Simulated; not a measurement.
## Geometry relaxation of C (part 1 of 2)

C (P1, 8 atoms in the cell), computed with DFT r2SCAN, scalar-relativistic, plane waves, PAW, no spin polarisation.

The structure derives from an entry of the Crystallography Open Database. It belongs to a series of runs on one base structure; here: cell sheared at random, sigma 0.06, atoms nudged by 0.01 A; relaxed back.

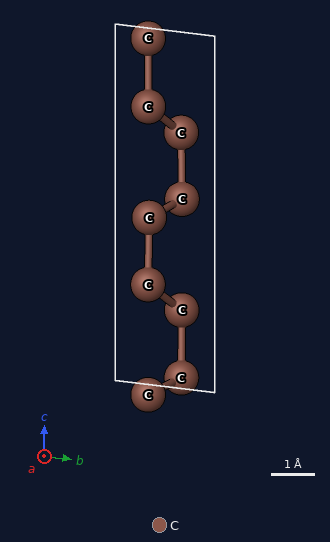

The starting structure (ball-and-stick view of the cell of the calculation, along the a axis). An atom can appear more than once, as a periodic image. Near neighbours in the periodic cell (some may lie outside the picture): C has 4 C at 1.41 to 1.72 Å.

## Input
```yaml
crystal:
  lattice:
    - [2.3104304143, -0.0991458465, 0.0295327828]
    - [-1.2410780289, 2.3908758584, -0.1526717468]
    - [0.0983693433, -0.530402914, 8.3126297944]
  atoms:
    - { symbol: C, position: [0.3332315675, 0.6652088616, 0.0303211777] }
    - { symbol: C, position: [0.3371933979, 0.6709358324, 0.5316267245] }
    - { symbol: C, position: [0.6626236688, 0.3289228212, 0.2803618451] }
    - { symbol: C, position: [0.6611924895, 0.3324851935, 0.7796997569] }
    - { symbol: C, position: [0.3406310366, 0.667776166, 0.2200739755] }
    - { symbol: C, position: [0.3275194544, 0.6633329503, 0.7181767894] }
    - { symbol: C, position: [0.6754049456, 0.3410006528, 0.4685969027] }
    - { symbol: C, position: [0.6622034396, 0.3303375222, 0.9711428283] }
basis:
  ecutwfc: 500
kpoints:
  mp_grid: { grid: [12, 12, 4] }
hamiltonian:
  xc: r2scan
scf:
  occupations: { method: gaussian, width: 0.05 }
output:
  forces: true
  stress: true
  eigenvalues: true
relax:
  adjacent_minimum: "off"
  f_tol: 0.01
  max_steps: 80
  cell: { stress_tol: 0.1 }
```

Machine: 1 thread of Intel Xeon (Granite Rapids), 192 GiB of memory available, shared host.

Run as:
```bash
dft run input.yaml --threads 1 --pin off --max-ram 2560MiB --backend cpu --events-out ev --progress --plain --runs-dir out
```

## Output
```
Engine: dft, x86_64-unknown-linux-gnu
Pseudopotentials: kind: paw
Pseudopotential: C, paw, valence charge 4, recommended cutoff 500 eV (meta_gga), C.paw
Functional definition: r2SCAN
  parameter k0 = 0.174
  parameter k1 = 0.065
  parameter a1 = 4.9479
  exchange = r2scan_x(k0 = k0, k1 = k1, a1 = a1)
  correlation = r2scan_c
Crystal: 8 atoms, lattice volume = 44.723 Å³
Basis set: ecut = 500 eV, 1141 PW (Γ), exchange–correlation on 72×80×256 points (64 copies of the dense FFT grid, shifted against one another)
Bands: 24, of which v1, the nominal top of the filled ones, is band 16 counted from 1 (15 counted from 0)
Symmetry: 1 space group operations
Space group: P1 (ITA 1), of the structure as read, at distance tolerance 3.5e-5 Å
k-points: 292 of 576 (time reversal used)
Non-local potential: C, projectors of the file, l = 0: 2, l = 1: 2, l = 2: 1
PAW form: soft (Blöchl's): semilocal exchange-correlation on the pseudo side does not see the compensation charge
PAW frozen core: C, regenerated for the run's functional (the file was generated under x = pbe(κ = 0.804, μ = 0.2195149727645171), c = pbe(β = 0.06672455060314922))
PAW one-centre angular grid: C, 302 points (default); XC on 239 of its mesh's 2573 points in the sphere
Initial density: superposition of atomic densities (neutral atoms: chi_scale 0, normalization atom), corrected by the library's trained network
Initial wavefunctions: pseudopotential atomic-orbital guess
Functional: x = r2scan, c = r2scan; τ floored in thin density (d = 2e-4 eV/Å³)
SCF iter   1: F=—  HF=-2008.329532 eV  |F-HF|=—  |Δ(HF+E_count)|=         —  Δρ=1.15e-2  dr2=2.94e-2  dr2_τ=1.65e0  ethr=1.77e-3  ⟨swp⟩=5.9  Hψ=36042  notcnv=0  defer=192
preconditioner: auto → none  [insulator: Δε(μ)=1.023 eV  Ē_g=17.497 eV  σ=0.050 eV  W_gap=1.00  n_scr=6 (ndim 8)  ℏωp=31.4 eV  f_vac=0.000  D(μ)=0.00/eV (n_scr^D=0)  ε∞_Penn≈4.2]
SCF iter   2: F=—  HF=-2008.554641 eV  |F-HF|=—  |Δ(HF+E_count)|=   2.25e-1  Δρ=6.61e-3  dr2=5.95e-3  dr2_τ=5.63e-4  ethr=9.18e-5  ⟨swp⟩=2.0  Hψ=15573  notcnv=0  defer=788
SCF iter   3: F=—  HF=-2008.554779 eV  |F-HF|=—  |Δ(HF+E_count)|=   1.38e-4  Δρ=2.08e-3  dr2=8.25e-4  dr2_τ=1.20e-4  ethr=1.86e-5  ⟨swp⟩=2.4  Hψ=10072  notcnv=0  defer=788
SCF iter   4: F=—  HF=-2008.554842 eV  |F-HF|=—  |Δ(HF+E_count)|=   6.30e-5  Δρ=3.74e-4  dr2=2.45e-4  dr2_τ=6.46e-6  ethr=2.58e-6  ⟨swp⟩=2.1  Hψ=9629  notcnv=0  defer=788
SCF iter   5: F=—  HF=-2008.554799 eV  |F-HF|=—  |Δ(HF+E_count)|=   4.32e-5  Δρ=2.00e-4  dr2=3.83e-5  dr2_τ=1.36e-6  ethr=7.65e-7  ⟨swp⟩=2.1  Hψ=8827  notcnv=0  defer=788
SCF iter   6: F=—  HF=-2008.554790 eV  |F-HF|=—  |Δ(HF+E_count)|=   8.46e-6  Δρ=8.23e-5  dr2=2.97e-6  dr2_τ=7.92e-8  ethr=1.20e-7  ⟨swp⟩=2.1  Hψ=7798  notcnv=0  defer=788
SCF iter   7: F=—  HF=-2008.554790 eV  |F-HF|=—  |Δ(HF+E_count)|=   1.28e-7  Δρ=2.08e-5  dr2=1.21e-7  dr2_τ=1.42e-8  ethr=9.29e-9  ⟨swp⟩=2.6  Hψ=10003  notcnv=0  defer=788
SCF iter   8: F=-2008.554791 eV  HF=-2008.554791 eV  |F-HF|=9.64e-10  |Δ(HF+E_count)|=   2.41e-8  Δρ=4.77e-6  dr2=5.72e-9  dr2_τ=5.67e-10  ethr=3.13e-10  ⟨swp⟩=10.2  Hψ=30513  notcnv=0
SCF 1 converged in 8 iterations: F = -2008.554791 eV  dr2 = 5.72e-9
  greatest PAW one-centre occupation: 0.669 electrons in one spin orbital (limit 2), on the C atom at site 1 (counted from 0), in its partial waves of l = 0
relax step   1: F+E_penalty+E_count = -2008.55479052 eV  Δ(F+E_penalty+E_count) = +0.000e0 eV  max|allowed force component| = 2.123e0 eV/Å  Δτ_max = 0.0000 Å  P = +17.139 GPa  Ω = 44.723 Å³  (8 SCF iters, dr2 threshold 1.00e-7 eV, accepted)
Crystal: 8 atoms, lattice volume = 45.331 Å³
Basis set: ecut = 500 eV, 1163 PW (Γ), exchange–correlation on 72×80×256 points (64 copies of the dense FFT grid, shifted against one another)
Initial density: handed on by an earlier stage of this run
Initial wavefunctions: those handed on with the density
iter 1 solved again at ethr=1.00e-4 eV; its pass at ethr=3.10e-3 eV (dr2=3.21e-2 eV) is discarded
SCF iter   1: F=—  HF=-2011.077078 eV  |F-HF|=—  |Δ(HF+E_count)|=         —  Δρ=1.34e-2  dr2=3.19e-2  dr2_τ=3.33e-2  ethr=1.00e-4  ⟨swp⟩=2.0  Hψ=52137  notcnv=0
preconditioner: auto → none  [insulator: Δε(μ)=2.885 eV  Ē_g=17.689 eV  σ=0.050 eV  W_gap=1.00  n_scr=6 (ndim 8)  ℏωp=31.2 eV  f_vac=0.000  D(μ)=0.00/eV (n_scr^D=0)  ε∞_Penn≈4.1]
SCF iter   2: F=—  HF=-2011.098035 eV  |F-HF|=—  |Δ(HF+E_count)|=   2.10e-2  Δρ=6.41e-3  dr2=6.46e-3  dr2_τ=2.45e-4  ethr=9.97e-5  ⟨swp⟩=3.0  Hψ=14031  notcnv=0
SCF iter   3: F=—  HF=-2011.101819 eV  |F-HF|=—  |Δ(HF+E_count)|=   3.78e-3  Δρ=2.00e-3  dr2=7.18e-3  dr2_τ=1.77e-4  ethr=2.02e-5  ⟨swp⟩=2.4  Hψ=14242  notcnv=0
SCF iter   4: F=—  HF=-2011.100251 eV  |F-HF|=—  |Δ(HF+E_count)|=   1.57e-3  Δρ=7.16e-4  dr2=1.19e-4  dr2_τ=7.23e-6  ethr=2.02e-5  ⟨swp⟩=2.2  Hψ=11065  notcnv=0  defer=4
SCF iter   5: F=—  HF=-2011.100292 eV  |F-HF|=—  |Δ(HF+E_count)|=   4.06e-5  Δρ=2.65e-4  dr2=1.55e-5  dr2_τ=1.77e-6  ethr=3.71e-7  ⟨swp⟩=2.5  Hψ=10942  notcnv=0  defer=4
SCF iter   6: F=—  HF=-2011.100300 eV  |F-HF|=—  |Δ(HF+E_count)|=   8.01e-6  Δρ=5.89e-5  dr2=9.88e-7  dr2_τ=1.61e-7  ethr=4.84e-8  ⟨swp⟩=2.2  Hψ=11333  notcnv=0  defer=4
SCF iter   7: F=-2011.100300 eV  HF=-2011.100300 eV  |F-HF|=6.24e-8  |Δ(HF+E_count)|=   2.11e-7  Δρ=2.72e-5  dr2=1.39e-7  dr2_τ=6.52e-9  ethr=2.50e-9  ⟨swp⟩=6.0  Hψ=30724  notcnv=0
SCF 2 converged in 7 iterations: F = -2011.100300 eV  dr2 = 1.39e-7
  greatest PAW one-centre occupation: 0.664 electrons in one spin orbital (limit 2), on the C atom at site 1 (counted from 0), in its partial waves of l = 0
relax step   2: F+E_penalty+E_count = -2011.10029992 eV  Δ(F+E_penalty+E_count) = -2.546e0 eV  max|allowed force component| = 1.286e0 eV/Å  Δτ_max = 0.0236 Å  P = +4.542 GPa  Ω = 45.331 Å³  energy of the carried Pulay correction = -2.655e-4 eV  (7 SCF iters, dr2 threshold 8.00e-7 eV, accepted)
Crystal: 8 atoms, lattice volume = 45.158 Å³
Basis set: ecut = 500 eV, 1159 PW (Γ), exchange–correlation on 72×80×256 points (64 copies of the dense FFT grid, shifted against one another)
iter 1 solved again at ethr=2.17e-4 eV; its pass at ethr=3.10e-3 eV (dr2=6.95e-2 eV) is discarded
SCF iter   1: F=—  HF=-2012.163929 eV  |F-HF|=—  |Δ(HF+E_count)|=         —  Δρ=1.78e-2  dr2=6.97e-2  dr2_τ=7.77e-2  ethr=2.17e-4  ⟨swp⟩=1.9  Hψ=52923  notcnv=0
preconditioner: auto → none  [insulator: Δε(μ)=3.608 eV  Ē_g=17.923 eV  σ=0.050 eV  W_gap=1.00  n_scr=6 (ndim 8)  ℏωp=31.3 eV  f_vac=0.000  D(μ)=0.00/eV (n_scr^D=0)  ε∞_Penn≈4.0]
SCF iter   2: F=—  HF=-2012.173052 eV  |F-HF|=—  |Δ(HF+E_count)|=   9.12e-3  Δρ=8.10e-3  dr2=1.19e-2  dr2_τ=2.89e-4  ethr=2.17e-4  ⟨swp⟩=3.3  Hψ=14166  notcnv=0  defer=7
SCF iter   3: F=—  HF=-2012.176473 eV  |F-HF|=—  |Δ(HF+E_count)|=   3.42e-3  Δρ=2.36e-3  dr2=9.04e-3  dr2_τ=2.28e-4  ethr=3.72e-5  ⟨swp⟩=2.7  Hψ=14595  notcnv=0  defer=28
SCF iter   4: F=—  HF=-2012.174539 eV  |F-HF|=—  |Δ(HF+E_count)|=   1.93e-3  Δρ=1.04e-3  dr2=2.99e-4  dr2_τ=1.48e-5  ethr=2.83e-5  ⟨swp⟩=2.2  Hψ=10950  notcnv=0  defer=48
SCF iter   5: F=—  HF=-2012.174615 eV  |F-HF|=—  |Δ(HF+E_count)|=   7.63e-5  Δρ=3.21e-4  dr2=3.16e-5  dr2_τ=3.72e-6  ethr=9.34e-7  ⟨swp⟩=2.3  Hψ=10134  notcnv=0  defer=64
SCF iter   6: F=—  HF=-2012.174621 eV  |F-HF|=—  |Δ(HF+E_count)|=   5.73e-6  Δρ=7.89e-5  dr2=1.09e-6  dr2_τ=1.90e-7  ethr=9.89e-8  ⟨swp⟩=2.2  Hψ=10577  notcnv=0  defer=64
SCF iter   7: F=-2012.174622 eV  HF=-2012.174622 eV  |F-HF|=7.37e-8  |Δ(HF+E_count)|=   9.07e-7  Δρ=2.93e-5  dr2=1.47e-7  dr2_τ=1.14e-8  ethr=2.50e-9  ⟨swp⟩=6.8  Hψ=33227  notcnv=0
SCF 3 converged in 7 iterations: F = -2012.174622 eV  dr2 = 1.47e-7
  greatest PAW one-centre occupation: 0.660 electrons in one spin orbital (limit 2), on the C atom at site 1 (counted from 0), in its partial waves of l = 0
relax step   3: F+E_penalty+E_count = -2012.17462184 eV  Δ(F+E_penalty+E_count) = -1.074e0 eV  max|allowed force component| = 2.647e-1 eV/Å  Δτ_max = 0.0298 Å  P = +1.069 GPa  Ω = 45.158 Å³  energy of the carried Pulay correction = -1.902e-4 eV  (7 SCF iters, dr2 threshold 8.00e-7 eV, accepted)
Crystal: 8 atoms, lattice volume = 45.231 Å³
Basis set: ecut = 500 eV, 1165 PW (Γ), exchange–correlation on 72×80×256 points (64 copies of the dense FFT grid, shifted against one another)
iter 1 solved again at ethr=1.58e-5 eV; its pass at ethr=3.10e-3 eV (dr2=5.05e-3 eV) is discarded
SCF iter   1: F=—  HF=-2012.223153 eV  |F-HF|=—  |Δ(HF+E_count)|=         —  Δρ=4.73e-3  dr2=4.86e-3  dr2_τ=5.21e-3  ethr=1.58e-5  ⟨swp⟩=2.2  Hψ=48541  notcnv=0
preconditioner: auto → none  [insulator: Δε(μ)=3.581 eV  Ē_g=17.915 eV  σ=0.050 eV  W_gap=1.00  n_scr=6 (ndim 8)  ℏωp=31.2 eV  f_vac=0.000  D(μ)=0.00/eV (n_scr^D=0)  ε∞_Penn≈4.0]
SCF iter   2: F=—  HF=-2012.224007 eV  |F-HF|=—  |Δ(HF+E_count)|=   8.54e-4  Δρ=2.15e-3  dr2=8.13e-4  dr2_τ=1.92e-5  ethr=1.52e-5  ⟨swp⟩=2.0  Hψ=11663  notcnv=0
SCF iter   3: F=—  HF=-2012.224164 eV  |F-HF|=—  |Δ(HF+E_count)|=   1.58e-4  Δρ=4.63e-4  dr2=2.92e-4  dr2_τ=8.06e-6  ethr=2.54e-6  ⟨swp⟩=2.6  Hψ=11080  notcnv=0
SCF iter   4: F=—  HF=-2012.224110 eV  |F-HF|=—  |Δ(HF+E_count)|=   5.38e-5  Δρ=2.39e-4  dr2=2.65e-5  dr2_τ=9.62e-7  ethr=9.14e-7  ⟨swp⟩=2.3  Hψ=9329  notcnv=0
SCF iter   5: F=—  HF=-2012.224111 eV  |F-HF|=—  |Δ(HF+E_count)|=   9.17e-7  Δρ=7.46e-5  dr2=1.52e-6  dr2_τ=1.55e-7  ethr=8.27e-8  ⟨swp⟩=2.2  Hψ=9102  notcnv=0
SCF iter   6: F=-2012.224112 eV  HF=-2012.224112 eV  |F-HF|=5.96e-8  |Δ(HF+E_count)|=   3.69e-7  Δρ=2.16e-5  dr2=6.26e-8  dr2_τ=9.38e-9  ethr=2.50e-9  ⟨swp⟩=7.0  Hψ=32523  notcnv=0
SCF 4 converged in 6 iterations: F = -2012.224112 eV  dr2 = 6.26e-8
  greatest PAW one-centre occupation: 0.659 electrons in one spin orbital (limit 2), on the C atom at site 6 (counted from 0), in its partial waves of l = 0
relax step   4: F+E_penalty+E_count = -2012.22411172 eV  Δ(F+E_penalty+E_count) = -4.949e-2 eV  max|allowed force component| = 1.754e-2 eV/Å  Δτ_max = 0.0050 Å  P = +0.020 GPa  Ω = 45.231 Å³  energy of the carried Pulay correction = -2.222e-4 eV  (6 SCF iters, dr2 threshold 8.00e-7 eV, accepted)
iter 1 solved again at ethr=6.74e-8 eV; its pass at ethr=3.10e-3 eV (dr2=2.16e-5 eV) is discarded
SCF iter   1: F=—  HF=-2012.224184 eV  |F-HF|=—  |Δ(HF+E_count)|=         —  Δρ=3.14e-4  dr2=2.01e-5  dr2_τ=4.32e-5  ethr=6.74e-8  ⟨swp⟩=2.5  Hψ=40256  notcnv=0
preconditioner: auto → none  [insulator: Δε(μ)=3.593 eV  Ē_g=17.917 eV  σ=0.050 eV  W_gap=1.00  n_scr=6 (ndim 8)  ℏωp=31.2 eV  f_vac=0.000  D(μ)=0.00/eV (n_scr^D=0)  ε∞_Penn≈4.0]
SCF iter   2: F=—  HF=-2012.224189 eV  |F-HF|=—  |Δ(HF+E_count)|=   5.20e-6  Δρ=1.45e-4  dr2=3.22e-6  dr2_τ=7.75e-8  ethr=6.29e-8  ⟨swp⟩=2.2  Hψ=11646  notcnv=0
SCF iter   3: F=-2012.224190 eV  HF=-2012.224190 eV  |F-HF|=2.60e-8  |Δ(HF+E_count)|=   6.26e-7  Δρ=2.13e-5  dr2=6.44e-8  dr2_τ=4.02e-9  ethr=2.36e-9  ⟨swp⟩=7.7  Hψ=32682  notcnv=0
SCF 5 converged in 3 iterations: F = -2012.224190 eV  dr2 = 6.44e-8
relax step   5: F+E_penalty+E_count = -2012.22418987 eV  Δ(F+E_penalty+E_count) = -7.815e-5 eV  max|allowed force component| = 2.162e-3 eV/Å  Δτ_max = 0.0011 Å  P = +0.014 GPa  Ω = 45.231 Å³  energy of the carried Pulay correction = -2.221e-4 eV  (3 SCF iters, dr2 threshold 7.55e-7 eV, accepted)
Basis set: ecut = 500 eV, 1165 PW (Γ), exchange–correlation on 80×80×256 points (64 copies of the dense FFT grid, shifted against one another)
Initial wavefunctions: pseudopotential atomic-orbital guess (no wavefunctions were taken with the density)
iter 1 solved again at ethr=1.85e-8 eV; its pass at ethr=3.10e-3 eV (dr2=5.92e-6 eV) is discarded
SCF iter   1: F=—  HF=-2012.225430 eV  |F-HF|=—  |Δ(HF+E_count)|=         —  Δρ=3.33e-4  dr2=4.30e-6  dr2_τ=1.94e-5  ethr=1.85e-8  ⟨swp⟩=3.6  Hψ=55080  notcnv=0
preconditioner: auto → none  [insulator: Δε(μ)=3.594 eV  Ē_g=17.916 eV  σ=0.050 eV  W_gap=1.00  n_scr=6 (ndim 8)  ℏωp=31.2 eV  f_vac=0.000  D(μ)=0.00/eV (n_scr^D=0)  ε∞_Penn≈4.0]
SCF iter   2: F=—  HF=-2012.225458 eV  |F-HF|=—  |Δ(HF+E_count)|=   2.82e-5  Δρ=1.71e-4  dr2=1.13e-6  dr2_τ=7.54e-7  ethr=1.34e-8  ⟨swp⟩=2.5  Hψ=11741  notcnv=0
SCF iter   3: F=—  HF=-2012.225466 eV  |F-HF|=—  |Δ(HF+E_count)|=   8.15e-6  Δρ=1.35e-5  dr2=3.46e-7  dr2_τ=8.19e-9  ethr=3.52e-9  ⟨swp⟩=2.0  Hψ=11680  notcnv=0
SCF iter   4: F=—  HF=-2012.225466 eV  |F-HF|=—  |Δ(HF+E_count)|=   7.65e-8  Δρ=4.27e-6  dr2=4.57e-9  dr2_τ=7.40e-10  ethr=1.08e-9  ⟨swp⟩=2.1  Hψ=8439  notcnv=0
SCF iter   5: F=—  HF=-2012.225466 eV  |F-HF|=—  |Δ(HF+E_count)|=   3.28e-9  Δρ=1.73e-6  dr2=3.81e-10  dr2_τ=5.00e-11  ethr=1.43e-11  ⟨swp⟩=2.1  Hψ=11458  notcnv=0
SCF iter   6: F=-2012.225466 eV  HF=-2012.225466 eV  |F-HF|=3.18e-11  |Δ(HF+E_count)|=  5.49e-10  Δρ=5.50e-7  dr2=1.03e-10  dr2_τ=1.48e-11  ethr=1.00e-12  ⟨swp⟩=5.4  Hψ=24738  notcnv=0
SCF 6 converged in 6 iterations: F = -2012.225466 eV  dr2 = 1.03e-10
  greatest PAW one-centre occupation: 0.660 electrons in one spin orbital (limit 2), on the C atom at site 6 (counted from 0), in its partial waves of l = 0
relax step   6: F+E_penalty+E_count = -2012.22546613 eV  Δ(F+E_penalty+E_count) = -1.276e-3 eV  max|allowed force component| = 2.243e-3 eV/Å  Δτ_max = 0.0000 Å  P = +0.141 GPa  Ω = 45.231 Å³  stress off target by 2.82e-1 GPa  SCF on the basis re-selected at this cell (its energy is not comparable with the rows above)  (6 SCF iters)
basis re-selected at this cell: Δ(F+E_penalty+E_count) = -1.276e-3 eV, ΔP = +0.127 GPa vs the last step (what re-selecting the basis moved, of the pressure what is left beyond the Pulay correction that the steps carried, after the strain that the cell walked since its last selection, with what the two solves' SCF thresholds leave and, on support functions, any second-order correction that the steps lacked; it is no measure of the basis error at this ecutwfc). The dense FFT grid was sized anew with the basis: this SCF ran on 20×20×64 points, the steps before it on 18×20×64, so part of this shift can come from that change (see relax.cell in the input reference). This SCF's stress stands 2.82e-1 GPa from its target on what of the cell is left free (relax.cell.stress_tol is 1.00e-1 GPa) and its largest allowed force component is 2.24e-3 eV/Å (relax.f_tol is 1.00e-2 eV/Å): not within both, so this SCF does not close the relaxation
Crystal: 8 atoms, lattice volume = 45.246 Å³
iter 1 solved again at ethr=1.12e-8 eV; its pass at ethr=3.10e-3 eV (dr2=3.59e-6 eV) is discarded
SCF iter   1: F=—  HF=-2012.225468 eV  |F-HF|=—  |Δ(HF+E_count)|=         —  Δρ=1.02e-4  dr2=3.29e-6  dr2_τ=4.32e-6  ethr=1.12e-8  ⟨swp⟩=2.1  Hψ=38207  notcnv=0
preconditioner: auto → none  [insulator: Δε(μ)=3.596 eV  Ē_g=17.912 eV  σ=0.050 eV  W_gap=1.00  n_scr=6 (ndim 8)  ℏωp=31.2 eV  f_vac=0.000  D(μ)=0.00/eV (n_scr^D=0)  ε∞_Penn≈4.0]
SCF iter   2: F=—  HF=-2012.225470 eV  |F-HF|=—  |Δ(HF+E_count)|=   1.97e-6  Δρ=4.49e-5  dr2=5.76e-7  dr2_τ=1.83e-8  ethr=1.03e-8  ⟨swp⟩=2.0  Hψ=11484  notcnv=0
SCF iter   3: F=-2012.225469 eV  HF=-2012.225469 eV  |F-HF|=5.57e-10  |Δ(HF+E_count)|=   3.50e-8  Δρ=4.17e-6  dr2=3.02e-9  dr2_τ=2.92e-10  ethr=6.23e-10  ⟨swp⟩=6.2  Hψ=27634  notcnv=0
SCF 7 converged in 3 iterations: F = -2012.225469 eV  dr2 = 3.02e-9
  greatest PAW one-centre occupation: 0.659 electrons in one spin orbital (limit 2), on the C atom at site 7 (counted from 0), in its partial waves of l = 0
relax step   7: F+E_penalty+E_count = -2012.22546948 eV  Δ(F+E_penalty+E_count) = -3.344e-6 eV  max|allowed force component| = 1.042e-3 eV/Å  Δτ_max = 0.0002 Å  P = -0.005 GPa  Ω = 45.246 Å³  energy of the carried Pulay correction = -7.126e-6 eV  (3 SCF iters, dr2 threshold 1.99e-7 eV, accepted)
iter 1 solved again at ethr=4.63e-9 eV; its pass at ethr=3.10e-3 eV (dr2=1.48e-6 eV) is discarded
SCF iter   1: F=—  HF=-2012.225476 eV  |F-HF|=—  |Δ(HF+E_count)|=         —  Δρ=4.20e-6  dr2=2.95e-9  dr2_τ=3.64e-10  ethr=4.63e-9  ⟨swp⟩=4.1  Hψ=56072  notcnv=0
preconditioner: auto → none  [insulator: Δε(μ)=3.596 eV  Ē_g=17.913 eV  σ=0.050 eV  W_gap=1.00  n_scr=6 (ndim 8)  ℏωp=31.2 eV  f_vac=0.000  D(μ)=0.00/eV (n_scr^D=0)  ε∞_Penn≈4.0]
SCF iter   2: F=—  HF=-2012.225476 eV  |F-HF|=—  |Δ(HF+E_count)|=   2.50e-8  Δρ=2.18e-6  dr2=1.28e-9  dr2_τ=5.85e-11  ethr=9.22e-12  ⟨swp⟩=2.4  Hψ=11765  notcnv=0
SCF iter   3: F=—  HF=-2012.225476 eV  |F-HF|=—  |Δ(HF+E_count)|=  3.64e-10  Δρ=1.20e-6  dr2=9.76e-10  dr2_τ=3.06e-11  ethr=4.00e-12  ⟨swp⟩=2.5  Hψ=11032  notcnv=0
SCF iter   4: F=-2012.225476 eV  HF=-2012.225476 eV  |F-HF|=9.09e-13  |Δ(HF+E_count)|=  6.32e-11  Δρ=1.68e-7  dr2=5.69e-12  dr2_τ=5.84e-13  ethr=1.00e-12  ⟨swp⟩=3.9  Hψ=28323  notcnv=0
SCF 8 converged in 4 iterations: F = -2012.225476 eV  dr2 = 5.69e-12
relax step   8: F+E_penalty+E_count = -2012.22547600 eV  Δ(F+E_penalty+E_count) = -6.524e-6 eV  max|allowed force component| = 1.037e-3 eV/Å  Δτ_max = 0.0000 Å  P = -0.005 GPa  Ω = 45.246 Å³  stress off target by 1.61e-2 GPa  SCF on the basis re-selected at this cell (its energy is not comparable with the rows above)  (4 SCF iters)
```

Cost: the r2SCAN cell relaxation behind this (8 atoms in its input) took 4 min of wall time on one thread of Intel Xeon 6975P-C (Granite Rapids). The machine was shared with other jobs. The program was a development build.
